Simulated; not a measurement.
# CHSi2 (quartet): geometry optimisation

Aim: relax a generated start of CHSi2 (quartet) and see which bonds hold.

The runs use an electronic-structure code, Gaussian basis; UKS PBE0/def2-TZVP.

## Step 1: Where the work starts

4 atoms, charge 0, spin multiplicity 4.

Atoms are counted from 1 here; the program's logs count them from 0.

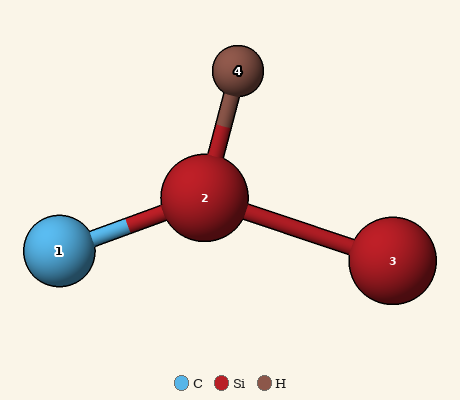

The starting geometry (carbon blue, silicon red, hydrogen brown); atoms are numbered from 1 in the order of the file.

The start was built by rule and, where that kept it together, relaxed with GFN2-xTB. Sticks and bond lists go by distance. 

## Step 2: Relaxation

Contents of in.yaml:

```yaml
crystal:
  periodic: [false, false, false]
  atoms:
    - {symbol: C, position_ang: [-2.240154, -0.376487, -0.001361]}
    - {symbol: Si, position_ang: [-0.615034, 0.340619, 0.001444]}
    - {symbol: Si, position_ang: [1.584612, -0.245044, -0.001130]}
    - {symbol: H, position_ang: [-0.322689, 1.823115, 0.007489]}
basis:
  gaussian: {orbitals: def2-TZVP}
magnetization: {spin_polarized: true, initial_magnetization: 3}
hamiltonian: {xc: pbe0}
relax: {f_tol: 0.004, max_steps: 80}
```

Run with:

```sh
> dft run in.yaml --threads 1 --pin off --events-out ev --progress --plain --max-ram 2176MiB
```

Standard output:

```text
Functional definition: PBE0
  name "PBE0"
  cite "Adamo & Barone, J. Chem. Phys. 110, 6158 (1999) doi:10.1063/1.478522"
  cite "Perdew, Burke & Ernzerhof, Phys. Rev. Lett. 77, 3865 (1996) doi:10.1103/PhysRevLett.77.3865"
  parent pbe
  parameter a = 0.25
  parameter kappa = 0.804
  parameter beta = 0.06672455060314922
  exchange = (1 - a)*pbe_x(kappa = kappa, mu = beta*pi^2/3) + a*exact_x
  correlation = pbe_c(beta = beta)
760 factors; their error is unknown
mean field evaluation 1: about -16779.9040 eV, gradient 3.9e1 eV
mean field evaluation 2: about -16619.5059 eV, gradient 1.1e2 eV
mean field evaluation 4: about -16791.8039 eV, gradient 1.0e1 eV
mean field evaluation 8: about -16792.8322 eV, gradient 2.5e-1 eV
mean field evaluation 16: about -16792.9023 eV, gradient 1.8e-3 eV
mean field evaluation 32: about -16792.9023 eV, gradient 4.1e-6 eV
mean field -16792.90228729 eV, -617.1277764198 hartree, gradient 4.1e-6 eV, S^2 3.912558; 3 other end points of the search recorded, 0 dependent functions left out
the calculation of the forces begins
reference -16792.90231394 eV, -617.1277773992 hartree; 19, 16 occupied and 92, 95 virtual orbitals, 760 factors
relax step   1: F+E_penalty+E_count = -16792.90228729 eV  Δ(F+E_penalty+E_count) = +0.000e0 eV  max|allowed force component| = 7.456e-1 eV/Å  Δτ_max = 0.0000 Å  (94 SCF iters, accepted)
these checks for a lower state are left out or cut short: starts, cluster_reference, orbital_swaps, neighbouring_geometries, increment
760 factors; their error is unknown
mean field evaluation 64: about -16792.9872 eV, gradient 8.0e-6 eV
mean field -16792.98715653 eV, -617.1308953071 hartree, gradient 3.8e-6 eV, S^2 3.930828; 1 other end points of the search recorded, 0 dependent functions left out
the calculation of the forces begins
reference -16792.98718335 eV, -617.1308962927 hartree; 19, 16 occupied and 92, 95 virtual orbitals, 760 factors
WARN: the results are in doubt because the forces break the atoms' symmetry
relax step   2: F+E_penalty+E_count = -16792.98715653 eV  Δ(F+E_penalty+E_count) = -8.487e-2 eV  max|allowed force component| = 3.603e-1 eV/Å  Δτ_max = 0.1272 Å  (131 SCF iters, accepted)
these checks for a lower state are left out or cut short: starts, cluster_reference, orbital_swaps, neighbouring_geometries, increment
760 factors; their error is unknown
mean field -16793.03109136 eV, -617.1325098820 hartree, gradient 7.1e-6 eV, S^2 3.979876; 0 other end points of the search recorded, 0 dependent functions left out
the calculation of the forces begins
reference -16793.03111817 eV, -617.1325108674 hartree; 19, 16 occupied and 92, 95 virtual orbitals, 760 factors
relax step   3: F+E_penalty+E_count = -16793.03109136 eV  Δ(F+E_penalty+E_count) = -4.393e-2 eV  max|allowed force component| = 3.881e-1 eV/Å  Δτ_max = 0.0746 Å  (98 SCF iters, accepted)
these checks for a lower state are left out or cut short: starts, cluster_reference, orbital_swaps, neighbouring_geometries, increment
760 factors; their error is unknown
mean field evaluation 96: about -16793.0981 eV, gradient 1.7e-5 eV
mean field -16793.09811880 eV, -617.1349730951 hartree, gradient 8.9e-6 eV, S^2 4.010603; 0 other end points of the search recorded, 0 dependent functions left out
the calculation of the forces begins
reference -16793.09814581 eV, -617.1349740878 hartree; 19, 16 occupied and 92, 95 virtual orbitals, 760 factors
relax step   4: F+E_penalty+E_count = -16793.09811880 eV  Δ(F+E_penalty+E_count) = -6.703e-2 eV  max|allowed force component| = 2.453e-1 eV/Å  Δτ_max = 0.1443 Å  (75 SCF iters, accepted)
these checks for a lower state are left out or cut short: starts, cluster_reference, orbital_swaps, neighbouring_geometries, increment
760 factors; their error is unknown
mean field -16793.12715754 eV, -617.1360402493 hartree, gradient 9.0e-6 eV, S^2 4.028747; 0 other end points of the search recorded, 0 dependent functions left out
the calculation of the forces begins
reference -16793.12718457 eV, -617.1360412425 hartree; 19, 16 occupied and 92, 95 virtual orbitals, 760 factors
relax step   5: F+E_penalty+E_count = -16793.12715754 eV  Δ(F+E_penalty+E_count) = -2.904e-2 eV  max|allowed force component| = 6.747e-1 eV/Å  Δτ_max = 0.1958 Å  (71 SCF iters, accepted)
these checks for a lower state are left out or cut short: starts, cluster_reference, orbital_swaps, neighbouring_geometries, increment
760 factors; their error is unknown
mean field -16793.22061852 eV, -617.1394748767 hartree, gradient 1.0e-5 eV, S^2 3.978161; 0 other end points of the search recorded, 0 dependent functions left out
the calculation of the forces begins
reference -16793.22064513 eV, -617.1394758548 hartree; 19, 16 occupied and 92, 95 virtual orbitals, 760 factors
relax step   6: F+E_penalty+E_count = -16793.22061852 eV  Δ(F+E_penalty+E_count) = -9.346e-2 eV  max|allowed force component| = 6.785e-1 eV/Å  Δτ_max = 0.1946 Å  (60 SCF iters, accepted)
these checks for a lower state are left out or cut short: starts, cluster_reference, orbital_swaps, neighbouring_geometries, increment
760 factors; their error is unknown
mean field evaluation 128: about -16793.3358 eV, gradient 9.3e-2 eV
mean field -16793.33586615 eV, -617.1437101490 hartree, gradient 2.3e-5 eV, S^2 3.916136; 0 other end points of the search recorded, 0 dependent functions left out
the calculation of the forces begins
reference -16793.33589224 eV, -617.1437111078 hartree; 19, 16 occupied and 92, 95 virtual orbitals, 760 factors
relax step   7: F+E_penalty+E_count = -16793.33586615 eV  Δ(F+E_penalty+E_count) = -1.152e-1 eV  max|allowed force component| = 4.698e-1 eV/Å  Δτ_max = 0.1901 Å  (52 SCF iters, accepted)
these checks for a lower state are left out or cut short: starts, cluster_reference, orbital_swaps, neighbouring_geometries, increment
760 factors; their error is unknown
mean field -16793.44488346 eV, -617.1477164612 hartree, gradient 1.8e-5 eV, S^2 3.849735; 0 other end points of the search recorded, 0 dependent functions left out
the calculation of the forces begins
reference -16793.44490892 eV, -617.1477173971 hartree; 19, 16 occupied and 92, 95 virtual orbitals, 760 factors
relax step   8: F+E_penalty+E_count = -16793.44488346 eV  Δ(F+E_penalty+E_count) = -1.090e-1 eV  max|allowed force component| = 3.144e-1 eV/Å  Δτ_max = 0.1953 Å  (58 SCF iters, accepted)
these checks for a lower state are left out or cut short: starts, cluster_reference, orbital_swaps, neighbouring_geometries, increment
760 factors; their error is unknown
mean field -16793.86585648 eV, -617.1631869346 hartree, gradient 1.3e-5 eV, S^2 3.837884; 0 other end points of the search recorded, 0 dependent functions left out
the calculation of the forces begins
reference -16793.86588188 eV, -617.1631878681 hartree; 19, 16 occupied and 92, 95 virtual orbitals, 760 factors
relax step   9: F+E_penalty+E_count = -16793.86585648 eV  Δ(F+E_penalty+E_count) = -4.210e-1 eV  max|allowed force component| = 2.437e0 eV/Å  Δτ_max = 0.1950 Å  (96 SCF iters, accepted)
these checks for a lower state are left out or cut short: starts, cluster_reference, orbital_swaps, neighbouring_geometries, increment
760 factors; their error is unknown
mean field evaluation 160: about -16794.9152 eV, gradient 5.7e-4 eV
mean field -16794.91524776 eV, -617.2017513526 hartree, gradient 2.0e-5 eV, S^2 3.774395; 0 other end points of the search recorded, 0 dependent functions left out
the calculation of the forces begins
reference -16794.91527364 eV, -617.2017523039 hartree; 19, 16 occupied and 92, 95 virtual orbitals, 760 factors
relax step  10: F+E_penalty+E_count = -16794.91524776 eV  Δ(F+E_penalty+E_count) = -1.049e0 eV  max|allowed force component| = 7.848e-1 eV/Å  Δτ_max = 0.1945 Å  (54 SCF iters, accepted)
these checks for a lower state are left out or cut short: starts, cluster_reference, orbital_swaps, neighbouring_geometries, increment
760 factors; their error is unknown
mean field -16794.92169135 eV, -617.2019881502 hartree, gradient 3.3e-5 eV, S^2 3.769051; 0 other end points of the search recorded, 0 dependent functions left out
the calculation of the forces begins
reference -16794.92171746 eV, -617.2019891097 hartree; 19, 16 occupied and 92, 95 virtual orbitals, 760 factors
relax step  11: F+E_penalty+E_count = -16794.92169135 eV  Δ(F+E_penalty+E_count) = -6.444e-3 eV  max|allowed force component| = 8.930e-1 eV/Å  Δτ_max = 0.1987 Å  (53 SCF iters, accepted)
these checks for a lower state are left out or cut short: starts, cluster_reference, orbital_swaps, neighbouring_geometries, increment
760 factors; their error is unknown
mean field -16794.97225079 eV, -617.2038461754 hartree, gradient 2.3e-5 eV, S^2 3.772968; 0 other end points of the search recorded, 0 dependent functions left out
the calculation of the forces begins
reference -16794.97227686 eV, -617.2038471336 hartree; 19, 16 occupied and 92, 95 virtual orbitals, 760 factors
relax step  12: F+E_penalty+E_count = -16794.97225079 eV  Δ(F+E_penalty+E_count) = -5.056e-2 eV  max|allowed force component| = 3.978e-1 eV/Å  Δτ_max = 0.1045 Å  (49 SCF iters, accepted)
these checks for a lower state are left out or cut short: starts, cluster_reference, orbital_swaps, neighbouring_geometries, increment
760 factors; their error is unknown
mean field -16794.97794526 eV, -617.2040554433 hartree, gradient 2.8e-5 eV, S^2 3.772788; 0 other end points of the search recorded, 0 dependent functions left out
the calculation of the forces begins
reference -16794.97797134 eV, -617.2040564017 hartree; 19, 16 occupied and 92, 95 virtual orbitals, 760 factors
relax step  13: F+E_penalty+E_count = -16794.97794526 eV  Δ(F+E_penalty+E_count) = -5.694e-3 eV  max|allowed force component| = 4.378e-2 eV/Å  Δτ_max = 0.0236 Å  (51 SCF iters, accepted)
these checks for a lower state are left out or cut short: starts, cluster_reference, orbital_swaps, neighbouring_geometries, increment
760 factors; their error is unknown
mean field evaluation 192: about -16794.9781 eV, gradient 9.3e-2 eV
mean field -16794.97810394 eV, -617.2040612748 hartree, gradient 2.0e-5 eV, S^2 3.773072; 0 other end points of the search recorded, 0 dependent functions left out
the calculation of the forces begins
reference -16794.97813002 eV, -617.2040622331 hartree; 19, 16 occupied and 92, 95 virtual orbitals, 760 factors
relax step  14: F+E_penalty+E_count = -16794.97810394 eV  Δ(F+E_penalty+E_count) = -1.587e-4 eV  max|allowed force component| = 1.324e-2 eV/Å  Δτ_max = 0.0080 Å  (48 SCF iters, accepted)
these checks for a lower state are left out or cut short: starts, cluster_reference, orbital_swaps, neighbouring_geometries, increment
760 factors; their error is unknown
mean field -16794.97814512 eV, -617.2040627882 hartree, gradient 1.2e-5 eV, S^2 3.772989; 0 other end points of the search recorded, 0 dependent functions left out
the calculation of the forces begins
reference -16794.97817120 eV, -617.2040637466 hartree; 19, 16 occupied and 92, 95 virtual orbitals, 760 factors
relax step  15: F+E_penalty+E_count = -16794.97814512 eV  Δ(F+E_penalty+E_count) = -4.118e-5 eV  max|allowed force component| = 5.676e-3 eV/Å  Δτ_max = 0.0035 Å  (50 SCF iters, accepted)
these checks for a lower state are left out or cut short: starts, cluster_reference, orbital_swaps, neighbouring_geometries, increment
760 factors; their error is unknown
mean field -16794.97814811 eV, -617.2040628980 hartree, gradient 1.3e-5 eV, S^2 3.772968; 0 other end points of the search recorded, 0 dependent functions left out
the calculation of the forces begins
reference -16794.97817419 eV, -617.2040638564 hartree; 19, 16 occupied and 92, 95 virtual orbitals, 760 factors
relax step  16: F+E_penalty+E_count = -16794.97814811 eV  Δ(F+E_penalty+E_count) = -2.988e-6 eV  max|allowed force component| = 5.637e-4 eV/Å  Δτ_max = 0.0005 Å  (36 SCF iters, accepted)
760 factors; their error is unknown
mean field evaluation 224: about -16794.9780 eV, gradient 4.8e-2 eV
mean field -16794.97814811 eV, -617.2040628980 hartree, gradient 1.3e-5 eV, S^2 3.772968; 3 other end points of the search recorded, 0 dependent functions left out
the calculation of the forces begins
reference -16794.97817419 eV, -617.2040638564 hartree; 19, 16 occupied and 92, 95 virtual orbitals, 760 factors
Total energy: -16794.97817419 eV, -617.2040638564 hartree
Atom 0 at    -1.007057    -0.754390    -0.147306 Å, force     0.000200     0.000325     0.000207 eV/Å
Atom 1 at    -0.537972     0.935776     0.613301 Å, force    -0.000306     0.000226    -0.000564 eV/Å
Atom 2 at     0.718803    -0.812592    -0.241122 Å, force    -0.000058    -0.000006    -0.000040 eV/Å
Atom 3 at    -0.767039     2.173409    -0.218431 Å, force     0.000164    -0.000545     0.000397 eV/Å
Dipole moment:     0.314057     0.062224    -0.036287 e Å
```

Run time: 1.7 min. Hardware: 1 thread of AMD EPYC 7R43, shared host; peak memory 0.32 GiB.

Relaxation path:

```csv
step,energy from step 1 (eV),largest force component (eV/Å)
1,0.0000,0.7456
2,-0.0849,0.3603
3,-0.1288,0.3881
4,-0.1958,0.2453
5,-0.2249,0.6747
6,-0.3183,0.6785
7,-0.4336,0.4698
8,-0.5426,0.3144
9,-0.9636,2.4368
10,-2.0130,0.7848
11,-2.0194,0.8930
12,-2.0700,0.3978
13,-2.0757,0.0438
14,-2.0758,0.0132
15,-2.0759,0.0057
16,-2.0759,0.0006
```

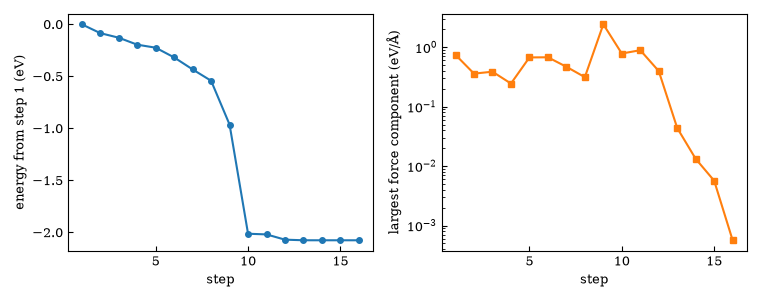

Energy and force, step by step.

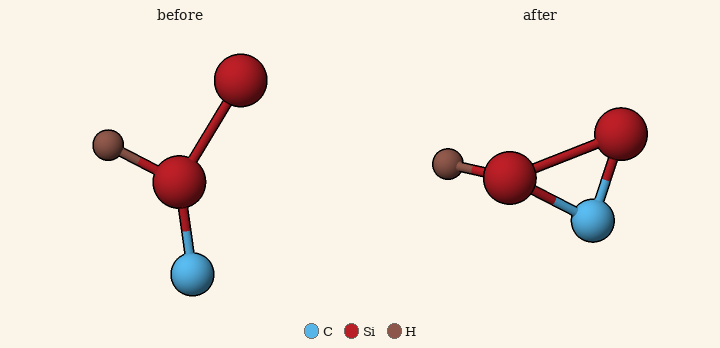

The geometry before (left) and after (right).

Bonds that changed most:

```csv
bond,before (Å),after (Å),change (Å)
C1–Si3,3.827,1.729,-2.098
C1–Si2,1.776,1.912,+0.136
Si2–Si3,2.276,2.317,+0.040
Si2–H4,1.511,1.509,-0.002
```

Mulliken charges at the end point, from the report:

```csv
atom,value (e)
C1,-0.18
Si2,0.06
Si3,0.11
H4,0.01
```

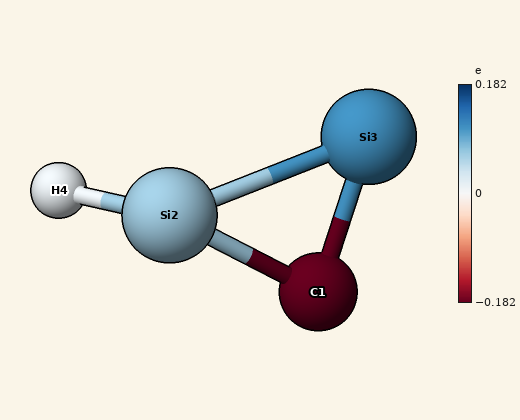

Mulliken charges at the end point, from the report, as colours on the atoms.

At the end: Bond lengths: C1–Si2 1.912 Å, C1–Si3 1.729 Å, Si2–Si3 2.317 Å, Si2–H4 1.509 Å. Angles: Si2–C1–Si3 78.8°, C1–Si2–Si3 47.1°, C1–Si2–H4 117.9°, Si3–Si2–H4 119.9°, C1–Si3–Si2 54.1°.

## Step 3: What came out

| quantity | value |
| --- | --- |
| steps | 16 |
| energy gained | 2.076 eV |
| shift from the start (rms) | 0.980 Å |
| total energy | -16794.9782 eV |
| dipole moment | 1.55 D |
| ⟨S²⟩ | 3.773 |

**Reading.** By distance, C1–Si3 formed. C1–Si3 went from 3.827 to 1.729 Å. No vibrations were run, so this is a stationary point, not a proven minimum, and this spin need not be the ground state's.
